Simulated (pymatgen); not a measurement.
# TiAl₃: X-ray and neutron lines compared

TiAl₃ (space group I4/mmm, No. 139); a = 3.822 Å and c = 8.561 Å (computed by DFT). The two patterns below are simulations from the same structure, for Cu Kα radiation (1.5418 Å) and neutrons of 2.41 Å (without magnetic scattering). The axis d doesn’t depend on the wavelength, so lines of the same planes stand at the same place.

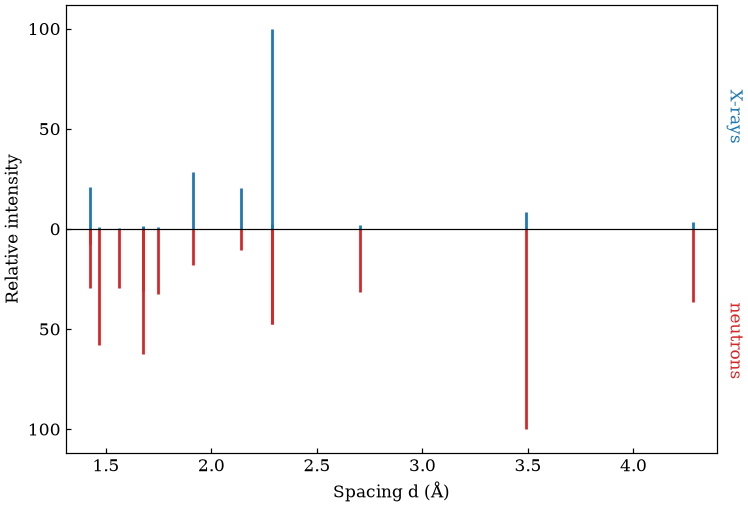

In the range that both cover, (112) (d = 2.285 Å) is the strongest line with X-rays and (101) (d = 3.490 Å) with neutrons. (101) goes from 8 % with X-rays to 100 % with neutrons. (112) goes from 100 % with X-rays to 48 % with neutrons. X-rays scatter from electrons, so Ti with 22 of them outweighs Al with 13, and the atoms' scattering falls off towards small d. Neutrons scatter from nuclei, without such a fall-off, and with scattering lengths that have nothing to do with the number of electrons: −3.4 fm for Ti and 3.4 fm for Al. The negative sign of Ti means a phase opposite to that of the other nuclei. Both patterns are scaled to their strongest line in the range shown; lines under about 0.5 % are missing. The structure is taken as given: this run doesn't tell whether it is the form that the compound takes at room conditions.

Wall times of the underlying runs (pymatgen, TiAl3), all on 1 thread of AMD EPYC 9R45 (Zen 5), shared host:

| run | wall time |
| --- | --- |
| X-ray powder pattern | 1.1 s |
| neutron powder pattern | 1 s |
